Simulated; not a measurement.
## Charge state +2 of H_O in CaO (Fm-3m)

How does the lattice of CaO (Fm-3m) respond to H_O at charge +2, and which states lie at the filling edge? The model is a cell of 54 host atoms with 1 O taken out and 1 H put in.

Program: an electronic-structure code. Level of theory: plane-wave PAW DFT, r2SCAN; relaxation and single points of a defect supercell at fixed charge in a uniform background. Results are calculated unless marked as measured.

**1. Set-up**

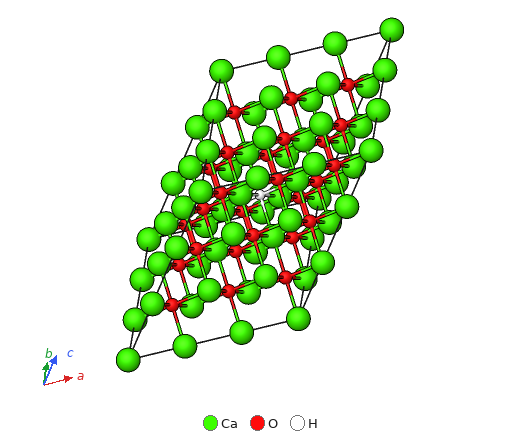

Start, viewed from a free direction; calcium green, oxygen red, hydrogen white. Bonds to atoms that aren't drawn are left out. Some periodic images of atoms are drawn too.

The cell holds 54 atoms: 27 Ca, 26 O and 1 H. Its edges and angles: a = 10.173 Å, b = 10.173 Å, c = 10.173 Å, α = 60.0°, β = 60.0°, γ = 60.0°. It derives from CaO (space group Fm-3m). Nearest the centre at fractional (0.500, 0.500, 0.500): H28 at 0.00 Å, Ca51 at 2.40 Å, Ca47 at 2.40 Å, Ca35 at 2.40 Å, Ca45 at 2.40 Å, Ca29 at 2.40 Å, Ca33 at 2.40 Å, O22 at 3.39 Å. The cell carries charge +2.

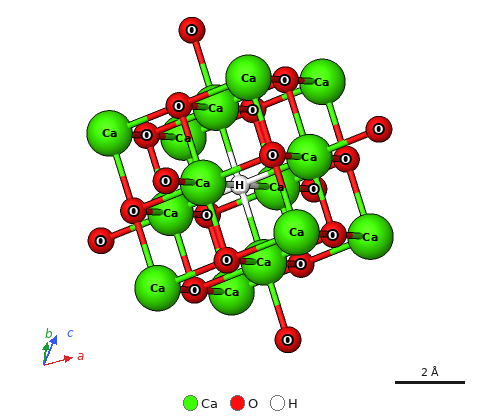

The atoms within 5 Å of the centre.

Known beforehand: the electronic dielectric constant, 3.85, and the static one, 16.67, computed on the host (DFPT, PBEsol, on the r2SCAN cell), and a cell off the functional's own equilibrium shifts the ionic part.

The cell's shortest repeat is 10.2 Å.

The run is spin-polarised, with the moment locked to 1 μB.

**2. Geometry, r2SCAN**

Each atom starts 0.05 Å or so off its site in a random direction: a symmetric start keeps its symmetry, and would miss off-centre moves and Jahn–Teller distortions. Forces are taken at one point at (¼, ¼, ¼). The cell holds 2 electrons fewer than the neutral one, with a uniform background that keeps it neutral on the whole. The electron count is odd, so at least one spin is unpaired; this run locks the moment at 1 μB.

Input file qp2_M1.relax/input.yaml:

```yaml
crystal:
  lattice:
    - [0.0, 7.19307716, 7.19307716]
    - [7.19307716, 0.0, 7.19307716]
    - [7.19307716, 7.19307716, 0.0]
  atoms:
    - { symbol: Ca, position: [0.0, 0.0, 0.0] }
    - { symbol: O, position: [0.16666667, 0.16666667, 0.16666667] }
    - { symbol: Ca, position: [0.0, 0.0, 0.33333333] }
    - { symbol: O, position: [0.16666667, 0.16666667, 0.5] }
    - { symbol: Ca, position: [0.0, 0.0, 0.66666667] }
    - { symbol: O, position: [0.16666667, 0.16666667, 0.83333333] }
    - { symbol: Ca, position: [0.0, 0.33333333, 0.0] }
    - { symbol: O, position: [0.16666667, 0.5, 0.16666667] }
    - { symbol: Ca, position: [0.0, 0.33333333, 0.33333333] }
    - { symbol: O, position: [0.16666667, 0.5, 0.5] }
    - { symbol: Ca, position: [0.0, 0.33333333, 0.66666667] }
    - { symbol: O, position: [0.16666667, 0.5, 0.83333333] }
    - { symbol: Ca, position: [0.0, 0.66666667, 0.0] }
    - { symbol: O, position: [0.16666667, 0.83333333, 0.16666667] }
    - { symbol: Ca, position: [0.0, 0.66666667, 0.33333333] }
    - { symbol: O, position: [0.16666667, 0.83333333, 0.5] }
    - { symbol: Ca, position: [0.0, 0.66666667, 0.66666667] }
    - { symbol: O, position: [0.16666667, 0.83333333, 0.83333333] }
    - { symbol: Ca, position: [0.33333333, 0.0, 0.0] }
    - { symbol: O, position: [0.5, 0.16666667, 0.16666667] }
    - { symbol: Ca, position: [0.33333333, 0.0, 0.33333333] }
    - { symbol: O, position: [0.5, 0.16666667, 0.5] }
    - { symbol: Ca, position: [0.33333333, 0.0, 0.66666667] }
    - { symbol: O, position: [0.5, 0.16666667, 0.83333333] }
    - { symbol: Ca, position: [0.33333333, 0.33333333, 0.0] }
    - { symbol: O, position: [0.5, 0.5, 0.16666667] }
    - { symbol: Ca, position: [0.33333333, 0.33333333, 0.33333333] }
    - { symbol: H, position: [0.5, 0.5, 0.5] }
    - { symbol: Ca, position: [0.33333333, 0.33333333, 0.66666667] }
    - { symbol: O, position: [0.5, 0.5, 0.83333333] }
    - { symbol: Ca, position: [0.33333333, 0.66666667, 0.0] }
    - { symbol: O, position: [0.5, 0.83333333, 0.16666667] }
    - { symbol: Ca, position: [0.33333333, 0.66666667, 0.33333333] }
    - { symbol: O, position: [0.5, 0.83333333, 0.5] }
    - { symbol: Ca, position: [0.33333333, 0.66666667, 0.66666667] }
    - { symbol: O, position: [0.5, 0.83333333, 0.83333333] }
    - { symbol: Ca, position: [0.66666667, 0.0, 0.0] }
    - { symbol: O, position: [0.83333333, 0.16666667, 0.16666667] }
    - { symbol: Ca, position: [0.66666667, 0.0, 0.33333333] }
    - { symbol: O, position: [0.83333333, 0.16666667, 0.5] }
    - { symbol: Ca, position: [0.66666667, 0.0, 0.66666667] }
    - { symbol: O, position: [0.83333333, 0.16666667, 0.83333333] }
    - { symbol: Ca, position: [0.66666667, 0.33333333, 0.0] }
    - { symbol: O, position: [0.83333333, 0.5, 0.16666667] }
    - { symbol: Ca, position: [0.66666667, 0.33333333, 0.33333333] }
    - { symbol: O, position: [0.83333333, 0.5, 0.5] }
    - { symbol: Ca, position: [0.66666667, 0.33333333, 0.66666667] }
    - { symbol: O, position: [0.83333333, 0.5, 0.83333333] }
    - { symbol: Ca, position: [0.66666667, 0.66666667, 0.0] }
    - { symbol: O, position: [0.83333333, 0.83333333, 0.16666667] }
    - { symbol: Ca, position: [0.66666667, 0.66666667, 0.33333333] }
    - { symbol: O, position: [0.83333333, 0.83333333, 0.5] }
    - { symbol: Ca, position: [0.66666667, 0.66666667, 0.66666667] }
    - { symbol: O, position: [0.83333333, 0.83333333, 0.83333333] }
  host:
    repeats: [3, 3, 3]
    atoms:
      - { symbol: Ca, position: [0.0, 0.0, 0.0] }
      - { symbol: O, position: [0.5, 0.5, 0.5] }
total_charge: 2
basis:
  ecutwfc: 500
  xc_grid: 2
hamiltonian:
  xc: r2scan
  pseudopotentials: { kind: paw, paw: { folder: soft_1 } }
kpoints:
  mp_grid: { grid: [1, 1, 1], shift: [0.25, 0.25, 0.25] }
magnetization:
  spin_polarized: true
  initial_magnetization: 1
  spin_locking: { lock_magnetization: hard }
scf:
  occupations: { method: fixed }
  max_iter: 100
output:
  forces: true
  charged_corrections:
    epsilon: 3.85
    static_epsilon: 16.67
    defect_position: [0.5, 0.5, 0.5]
relax:
  f_tol: 0.02
  max_steps: 80
  random_displacement: { amplitude: 0.05, seed: 1967 }
checkpoint:
  write: "../qp2_M1.relax.run"
  compress: false
  write_wavefunctions: true
  write_every: 100000
```

Run with:

```
$ dft run input.yaml --threads 4 --pin off --max-ram 15073MiB --backend cpu --events-out ev --progress --plain --runs-dir out
```

Numbers of over 12 decimals in the logs are rounded to 6 here.

The log of the run:

```text
[... repeated set-up lines and file paths are left out, and long positions are rounded to six places ...]
Warning: This run holds its total moment fixed (magnetization.spin_locking.lock_magnetization: hard) and mixes its density by anderson or broyden (scf.mixing.algorithm, typed or taken by auto). [...]
Engine: dft, aarch64-unknown-linux-gnu
Pseudopotentials: kind: paw
Pseudopotential: Ca, paw, valence charge 10, recommended cutoff 500 eV (meta_gga), soft_1/Ca.paw
Pseudopotential: O, paw, valence charge 6, recommended cutoff 500 eV (meta_gga), soft_1/O.paw
Pseudopotential: H, paw, valence charge 1, recommended cutoff 500 eV (meta_gga), soft_1/H.paw
Functional definition: r2SCAN
  parameter k0 = 0.174
  parameter k1 = 0.065
  parameter a1 = 4.9479
  exchange = r2scan_x(k0 = k0, k1 = k1, a1 = a1)
  correlation = r2scan_c
Crystal: 54 atoms, lattice volume = 744.345 Å³
Basis set: ecut = 500 eV, 18883 PW (Γ), exchange–correlation on 150×150×150 points (8 copies of the dense FFT grid, shifted against one another)
Bands: 267, of which v1, the nominal top of the filled ones, is band 213 counted from 1 (212 counted from 0)
Symmetry: 1 space group operations
k-points: 1
Non-local potential: Ca, projectors of the file, l = 0: 3, l = 1: 2, l = 2: 2
Non-local potential: O, projectors of the file, l = 0: 2, l = 1: 2, l = 2: 1
Non-local potential: H, projectors of the file, l = 0: 2, l = 1: 1
PAW form: soft (Blöchl's): semilocal exchange-correlation on the pseudo side does not see the compensation charge
PAW frozen core: Ca, regenerated for the run's functional (the file was generated under x = pbe(κ = 0.804, μ = 0.219515), c = pbe(β = 0.066725))
PAW frozen core: O, regenerated for the run's functional (the file was generated under x = pbe(κ = 0.804, μ = 0.219515), c = pbe(β = 0.066725))
PAW one-centre angular grid: Ca, 302 points (default); XC on 160 Gauss nodes
PAW one-centre angular grid: O, 302 points (default); XC on 160 Gauss nodes
PAW one-centre angular grid: H, 302 points (default); XC on 160 Gauss nodes
Initial density: superposition of atomic densities (chi_scale 0.1, normalization cell, long waves kept (reshape's long-wave potential 0.32 eV rms))
Starting moments: Σ|m| = 1 μB on 54 of 54 sites
Initial wavefunctions: pseudopotential atomic-orbital guess
Functional: x = r2scan, c = r2scan; τ floored in thin density (d = 2e-4 eV/Å³)
SCF iter   1: F=—  HF=-64107.813162 eV  |F-HF|=—  |Δ(HF+E_count)|=         —  Δρ=4.58e-2 (↑4.31e-2 ↓4.58e-2)  dr2=5.53e1  dr2_τ=3.13e-1  dr2_m=5.98e-2  M=1.000 μB ∫|m|=1.053 μB  β_m=1.20  ethr=3.10e-3  ⟨swp⟩=9.0  Hψ=2255  notcnv=0  defer=100
preconditioner: auto → Resta (q_TF=auto, 2.485 Å⁻¹)  ε∞=3.0  [insulator: Δε(μ)=0.036 eV  Ē_g=18.333 eV  n_scr=180 (ndim 8)  ℏωp=26.2 eV  f_vac=0.000  ε∞_Penn≈3.0]
spin=Collinear: Resta preconditioning applied to the charge; magnetization (m = ρ↑ − ρ↓) channel mixes plain (no charge-response kernel on spin).
SCF iter   2: F=—  HF=-64101.067439 eV  |F-HF|=—  |Δ(HF+E_count)|=    6.75e0  Δρ=2.00e-2 (↑2.00e-2 ↓1.99e-2)  dr2=1.28e1  dr2_τ=2.17e-1  dr2_m=2.68e-3  M=1.000 μB ∫|m|=1.185 μB  β_m=1.20  ethr=3.10e-3  ⟨swp⟩=4.5  Hψ=1024  notcnv=0  defer=103  κ⁻¹=1.0e0(r=1)
SCF iter   3: F=—  HF=-64100.298346 eV  |F-HF|=—  |Δ(HF+E_count)|=   7.69e-1  Δρ=1.26e-2 (↑1.25e-2 ↓1.26e-2)  dr2=5.30e0  dr2_τ=5.21e-2  dr2_m=7.82e-4  M=1.000 μB ∫|m|=1.216 μB  β_m=1.20  ethr=3.01e-3  ⟨swp⟩=3.0  Hψ=948  notcnv=0  defer=96  κ⁻¹=4.2e-2(r=2)
SCF iter   4: F=—  HF=-64101.343789 eV  |F-HF|=—  |Δ(HF+E_count)|=    1.05e0  Δρ=4.91e-3 (↑4.79e-3 ↓4.91e-3)  dr2=5.78e-1  dr2_τ=1.04e-2  dr2_m=2.89e-3  M=1.000 μB ∫|m|=1.251 μB  β_m=1.20  ethr=1.25e-3  ⟨swp⟩=4.0  Hψ=1016  notcnv=0  defer=104  κ⁻¹=7.9e-3(r=3)
SCF iter   5: F=—  HF=-64101.506945 eV  |F-HF|=—  |Δ(HF+E_count)|=   1.63e-1  Δρ=3.08e-3 (↑3.08e-3 ↓3.08e-3)  dr2=1.57e-1  dr2_τ=4.40e-3  dr2_m=7.00e-4  M=1.000 μB ∫|m|=1.251 μB  β_m=1.20  ethr=1.36e-4  ⟨swp⟩=2.0  Hψ=600  notcnv=0  defer=104  κ⁻¹=2.2e-3(r=4)
SCF iter   6: F=—  HF=-64101.546047 eV  |F-HF|=—  |Δ(HF+E_count)|=   3.91e-2  Δρ=1.50e-3 (↑1.45e-3 ↓1.50e-3)  dr2=3.82e-2  dr2_τ=9.38e-4  dr2_m=1.87e-4  M=1.000 μB ∫|m|=1.253 μB  β_m=1.20  ethr=3.69e-5  ⟨swp⟩=2.5  Hψ=601  notcnv=0  defer=104  κ⁻¹=5.8e-4(r=5)
SCF iter   7: F=—  HF=-64101.557318 eV  |F-HF|=—  |Δ(HF+E_count)|=   1.13e-2  Δρ=9.32e-4 (↑4.16e-4 ↓9.32e-4)  dr2=9.16e-3  dr2_τ=3.13e-4  dr2_m=1.37e-3  M=1.000 μB ∫|m|=1.254 μB  β_m=1.20  ethr=9.00e-6  ⟨swp⟩=4.0  Hψ=614  notcnv=0  defer=105  κ⁻¹=2.1e-4(r=6)
SCF iter   8: F=—  HF=-64101.559936 eV  |F-HF|=—  |Δ(HF+E_count)|=   2.62e-3  Δρ=2.54e-4 (↑2.47e-4 ↓2.54e-4)  dr2=8.75e-4  dr2_τ=4.51e-5  dr2_m=5.67e-6  M=1.000 μB ∫|m|=1.253 μB  β_m=1.20  ethr=2.16e-6  ⟨swp⟩=2.0  Hψ=675  notcnv=0  defer=105  κ⁻¹=3.1e-5(r=7)
SCF iter   9: F=—  HF=-64101.560579 eV  |F-HF|=—  |Δ(HF+E_count)|=   6.43e-4  Δρ=1.94e-4 (↑1.64e-4 ↓1.94e-4)  dr2=4.02e-4  dr2_τ=2.19e-5  dr2_m=1.70e-5  M=1.000 μB ∫|m|=1.253 μB  β_m=1.20  ethr=2.06e-7  ⟨swp⟩=2.0  Hψ=595  notcnv=0  defer=105  κ⁻¹=5.3e-6(r=8)
SCF iter  10: F=—  HF=-64101.560858 eV  |F-HF|=—  |Δ(HF+E_count)|=   2.79e-4  Δρ=1.16e-4 (↑1.05e-4 ↓1.16e-4)  dr2=1.36e-4  dr2_τ=8.36e-6  dr2_m=4.54e-6  M=1.000 μB ∫|m|=1.253 μB  β_m=1.20  ethr=9.46e-8  ⟨swp⟩=2.0  Hψ=621  notcnv=0  defer=105  κ⁻¹=1.3e-5(r=8)
SCF iter  11: F=—  HF=-64101.561022 eV  |F-HF|=—  |Δ(HF+E_count)|=   1.63e-4  Δρ=3.67e-5 (↑2.98e-5 ↓3.67e-5)  dr2=1.45e-5  dr2_τ=5.83e-7  dr2_m=7.21e-7  M=1.000 μB ∫|m|=1.252 μB  β_m=1.20  ethr=3.20e-8  ⟨swp⟩=2.0  Hψ=863  notcnv=0  defer=105  κ⁻¹=3.9e-6(r=8)
SCF iter  12: F=—  HF=-64101.561029 eV  |F-HF|=—  |Δ(HF+E_count)|=   7.47e-6  Δρ=1.64e-5 (↑1.36e-5 ↓1.64e-5)  dr2=3.27e-6  dr2_τ=5.15e-8  dr2_m=7.58e-8  M=1.000 μB ∫|m|=1.252 μB  β_m=1.20  ethr=2.35e-9  ⟨swp⟩=3.0  Hψ=1130  notcnv=0  κ⁻¹=1.4e-5(r=8)
SCF iter  13: F=-64101.561030 eV  HF=-64101.561030 eV  |F-HF|=3.00e-7  |Δ(HF+E_count)|=   5.86e-7  Δρ=1.06e-5 (↑8.17e-6 ↓1.06e-5)  dr2=1.30e-6  dr2_τ=1.36e-8  dr2_m=1.97e-8  M=1.000 μB ∫|m|=1.252 μB  ethr=7.70e-10  ⟨swp⟩=2.5  Hψ=969  notcnv=0
SCF 1 converged in 13 iterations: F = -64101.561030 eV  dr2 = 1.30e-6
  greatest PAW one-centre occupation: 0.995 electrons in one spin orbital (limit 2), on the Ca atom at site 26 (counted from 0), in its partial waves of l = 0
relax step   1: F+E_penalty+E_count = -64101.56102999 eV  Δ(F+E_penalty+E_count) = +0.000e0 eV  max|allowed force component| = 1.863e0 eV/Å  Δτ_max = 0.0000 Å  (13 SCF iters, dr2 threshold 1.00e-5 eV, accepted)
[... the SCF cycles and remarks between the steps are left out from here to the last step ...]
[...]
SCF iter   9: F=—  HF=-64102.672855 eV  |F-HF|=—  |Δ(HF+E_count)|=   9.17e-6  Δρ=2.73e-5 (↑1.93e-5 ↓2.73e-5)  dr2=7.51e-6  dr2_τ=6.50e-8  dr2_m=2.29e-7  M=1.000 μB ∫|m|=1.252 μB  β_m=1.20  ethr=4.03e-9  ⟨swp⟩=3.0  Hψ=903  notcnv=0  defer=96  κ⁻¹=1.3e-4(r=8)
SCF iter  10: F=—  HF=-64102.672857 eV  |F-HF|=—  |Δ(HF+E_count)|=   1.75e-6  Δρ=1.64e-5 (↑1.24e-5 ↓1.64e-5)  dr2=2.67e-6  dr2_τ=3.18e-8  dr2_m=1.21e-7  M=1.000 μB ∫|m|=1.253 μB  β_m=1.20  ethr=1.77e-9  ⟨swp⟩=2.5  Hψ=893  notcnv=0  defer=96  κ⁻¹=1.1e-3(r=8)
SCF iter  11: F=—  HF=-64102.672858 eV  |F-HF|=—  |Δ(HF+E_count)|=   6.82e-7  Δρ=6.46e-6 (↑6.46e-6 ↓4.76e-6)  dr2=3.97e-7  dr2_τ=1.18e-8  dr2_m=6.01e-8  M=1.000 μB ∫|m|=1.253 μB  β_m=1.20  ethr=6.29e-10  ⟨swp⟩=2.0  Hψ=619  notcnv=0  defer=96  κ⁻¹=3.0e-3(r=8)
SCF iter  12: F=—  HF=-64102.672858 eV  |F-HF|=—  |Δ(HF+E_count)|=   3.12e-7  Δρ=1.99e-6 (↑1.61e-6 ↓1.99e-6)  dr2=6.98e-8  dr2_τ=1.16e-9  dr2_m=4.55e-9  M=1.000 μB ∫|m|=1.253 μB  β_m=1.20  ethr=2.35e-11  ⟨swp⟩=2.0  Hψ=1740  notcnv=0  κ⁻¹=4.9e-3(r=8)
SCF iter  13: F=—  HF=-64102.672858 eV  |F-HF|=—  |Δ(HF+E_count)|=   3.47e-8  Δρ=1.52e-6 (↑1.10e-6 ↓1.52e-6)  dr2=2.20e-8  dr2_τ=4.17e-10  dr2_m=7.60e-10  M=1.000 μB ∫|m|=1.253 μB  β_m=1.20  ethr=1.64e-11  ⟨swp⟩=3.5  Hψ=1316  notcnv=0  κ⁻¹=3.0e-4(r=8)
SCF iter  14: F=—  HF=-64102.672858 eV  |F-HF|=—  |Δ(HF+E_count)|=   5.33e-9  Δρ=7.26e-7 (↑7.26e-7 ↓6.31e-7)  dr2=8.13e-9  dr2_τ=1.63e-10  dr2_m=6.30e-10  M=1.000 μB ∫|m|=1.253 μB  β_m=1.20  ethr=5.18e-12  ⟨swp⟩=3.0  Hψ=1120  notcnv=0  κ⁻¹=2.2e-4(r=8)
SCF iter  15: F=-64102.672858 eV  HF=-64102.672858 eV  |F-HF|=7.28e-10  |Δ(HF+E_count)|=   3.41e-9  Δρ=3.54e-7 (↑3.41e-7 ↓3.54e-7)  dr2=1.76e-9  dr2_τ=3.75e-11  dr2_m=2.77e-11  M=1.000 μB ∫|m|=1.253 μB  ethr=1.91e-12  ⟨swp⟩=2.5  Hψ=957  notcnv=0
SCF 5 converged in 15 iterations: F = -64102.672858 eV  dr2 = 1.76e-9
relax step   5: F+E_penalty+E_count = -64102.67285817 eV  Δ(F+E_penalty+E_count) = -1.801e-5 eV  max|allowed force component| = 1.277e-2 eV/Å  Δτ_max = 0.0026 Å  (15 SCF iters, accepted)
NSCF: frozen V_eff on 1 k-points
the band table was solved once a step of the walk had ended and its energy, with any forces and stress, was formed, with the checks that follow a solve (2438 applications of the Hamiltonian). They found nothing against the state; [...]
iter 1 solved again at ethr=1.00e-12 eV; its pass at ethr=3.10e-3 eV (dr2=1.78e-9 eV) is discarded
SCF iter   1: F=—  HF=-64102.672858 eV  |F-HF|=—  |Δ(HF+E_count)|=         —  Δρ=3.54e-7 (↑3.40e-7 ↓3.54e-7)  dr2=1.75e-9  dr2_τ=3.75e-11  dr2_m=2.70e-11  M=1.000 μB ∫|m|=1.253 μB  β_m=1.20  ethr=1.00e-12  ⟨swp⟩=2.0  Hψ=1906  notcnv=0
SCF iter   2: F=-64102.672858 eV  HF=-64102.672858 eV  |F-HF|=4.51e-10  |Δ(HF+E_count)|=  3.20e-10  Δρ=2.63e-7 (↑2.55e-7 ↓2.63e-7)  dr2=1.06e-9  dr2_τ=1.66e-11  dr2_m=3.94e-12  M=1.000 μB ∫|m|=1.253 μB  ethr=1.00e-12  ⟨swp⟩=1.0  Hψ=542  notcnv=0
SCF 6 converged in 2 iterations: F = -64102.672858 eV  dr2 = 1.06e-9
NSCF: frozen V_eff on 1 k-points
the band table was solved once a step of the walk had ended and its energy, with any forces and stress, was formed, with the checks that follow a solve (1744 applications of the Hamiltonian). They found nothing against the state; [...]
SCF converged after 2 iterations
Stability not checked: this state was not tested for a lower state beside it, because the mixer in use, unlike msr1, does not test its closes by its own steps (another_mixer; see scf.mixing.algorithm and scf.lower_state_search)
Magnetization: 1.0000 μB (213.0000 up, 212.0000 down)
Absolute magnetization: 1.2547 μB (∫|ρ↑−ρ↓|, with the PAW one-centre terms)
Spin contamination: 0.0019 ħ² per cell (⟨S²⟩ above its minimum at these occupations)
Per-site moments (μB) at R_I (Å): [(-0.000848696, 0.989432), (0.061454, 0.987335), (-0.00117901, 0.988783), [... 51 left out ...]
Free energy (F): -64102.672858 eV
Harris-Foulkes:  -64102.672858 eV  (|F-HF|=4.51e-10)
Internal energy: -64102.672858 eV  (E = F + TS)
E sigma→0 (E₀):  -64102.672858 eV
Fermi energy:    7.241035 (↑ 7.201046, ↓ 7.241035) eV
--- Per-component energies (eV) ---
  E_band       = -3087.393957
  E_kinetic    = 11336.350514
  E_local      = -24131.198131  (includes V_loc(G=0)·N_el)
  E_nonlocal   = 3760.604034
  E_hartree    = 8052.127553
  E_xc         = -5323.174934
  E_vxc        = -7578.520250  (∫ρ·V_xc dr)
  E_paw        = -27799.301830  (= ΣΔE_a)
  E_vpaw       = -3044.333824  (= ΣTr[D̂ρ^β])
  E_aug_tail   = 0.006823  (compensation charges beyond the density's cutoff)
  E_vtau       = 465.441781  (kinetic-family band-sum trace: ∫τ·v_τ [+ j·A + Jᵃ·Aᵃ] dr)
  E_ewald      = -29991.298448
  E_core_change = -6.788439  (= ΣΔE_core)
  E_smearing   = -0.000000  (= −TS)
  E_closure    = -0.000000  (closes the sum)
  E_deformation_potential = 38.456561  (in the stress; not in F)
  Σ components = -64102.672858   (vs F -64102.672858, Δ=0.00e0)
--- Forces (eV/Å), atoms counted from 1 ---
  atom   1  Ca     0.00004055    -0.00012279     0.00019993
  atom   2  O     -0.00158363     0.00543640     0.00067321
  [... 9 atoms left out ...]
  atom  12  O      0.01361626    -0.00006078    -0.00117894
  [... 15 atoms left out ...]
  atom  28  H      0.00107761    -0.00070967     0.00094560
  atom  29  Ca    -0.00101258    -0.00301993    -0.00224183
  atom  30  O      0.00861769     0.00557213     0.00087001
  [... 1 atom left out ...]
  atom  32  O      0.00137460    -0.00416846    -0.00557191
  atom  33  Ca     0.01122807    -0.00749924    -0.00199578
  [... 1 atom left out ...]
  atom  35  Ca     0.00744693    -0.01050118     0.00079965
  [... 9 atoms left out ...]
  atom  45  Ca    -0.00188628     0.00998132    -0.00043316
  [... 1 atom left out ...]
  atom  47  Ca    -0.01023233     0.00617485     0.00512392
  [... 3 atoms left out ...]
  atom  51  Ca    -0.00072908     0.00326586     0.00118155
  [... 3 atoms left out ...]
  max |Σ_I F_I| component: 4.57e-2 eV/Å
--- Charged-cell corrections in eV (Makov–Payne, q = +2.000 e, ε = 16.670) ---
  F (periodic)     = -64102.672858  (uncorrected; the corrections below are reported, never added to it)
  E_corr1          = +0.550589  (monopole, q²α_M/2εL)
  F Makov-Payne    = -64102.122269  (F + E_corr1; no measured alignment; for a localised charge, not one spread in a band: unchecked)
  no potential alignment in this run, which stands beside a crystal: run the host's input off dft write-host-input, and read the two finished runs by dft place-levels (neither reads a slab, a wire or a sheet, whose cell leaves a vacuum)
--- Band table (eV) ---
  k-point 0 ↑: bands = ["-31.7153", "-31.6923", "-31.6887", "-31.6844", [... 259 left out ...] "15.7641", "15.7743", "15.8393", "15.8425"]
  k-point 0 ↓: bands = ["-31.7168", "-31.6941", "-31.6900", "-31.6856", [... 259 left out ...] "15.7702", "15.7763", "15.8453", "15.8458"]
--- Relaxed structure (5 steps of the walk, 5 accepted, 0 SCFs on fresh bases) ---
  F+E_penalty+E_count = -64102.67285817 eV   max|allowed force component| = 1.277e-2 eV/Å
  atoms:
    - { symbol: Ca, position: [-0.000388, 0.000479, 0.000111] }
    - { symbol: O, position: [0.166091, 0.167260, 0.166332] }
    [... 9 atoms left out ...]
    - { symbol: O, position: [0.168830, 0.500279, 0.830879] }
    [... 15 atoms left out ...]
    - { symbol: H, position: [0.499656, 0.500370, 0.500125] }
    - { symbol: Ca, position: [0.326223, 0.327024, 0.673418] }
    - { symbol: O, position: [0.499639, 0.500519, 0.830749] }
    [... 1 atom left out ...]
    - { symbol: O, position: [0.499780, 0.831520, 0.169155] }
    - { symbol: Ca, position: [0.326380, 0.673568, 0.326885] }
    [... 1 atom left out ...]
    - { symbol: Ca, position: [0.326528, 0.673732, 0.673302] }
    [... 9 atoms left out ...]
    - { symbol: Ca, position: [0.672744, 0.327155, 0.326876] }
    [... 1 atom left out ...]
    - { symbol: Ca, position: [0.672830, 0.327320, 0.673382] }
    [... 3 atoms left out ...]
    - { symbol: Ca, position: [0.672979, 0.673958, 0.326820] }
    [... 3 atoms left out ...]
```

Run time: 4.5 min. Hardware: 4 threads of Arm Neoverse V1, shared host; peak memory 3.1 GiB.

[end of part 1 of 2]

[Logs are printed without paths, hosts, clocks, repeated set-up lines and the standing remarks that a program may print on its own settings, such as how far it seeks lower states.]

[Hosts, paths, dates, database ids (printed as entryN), source tags and the programs' standing remarks are cut or masked in the printed files.]

[A defect's name tells the site on which it was built; relaxed atoms can leave that site.]

[For some hosts the program warned that the k-mesh of the response run may be too coarse for force constants and the static dielectric constant; such warnings are not shown here.]
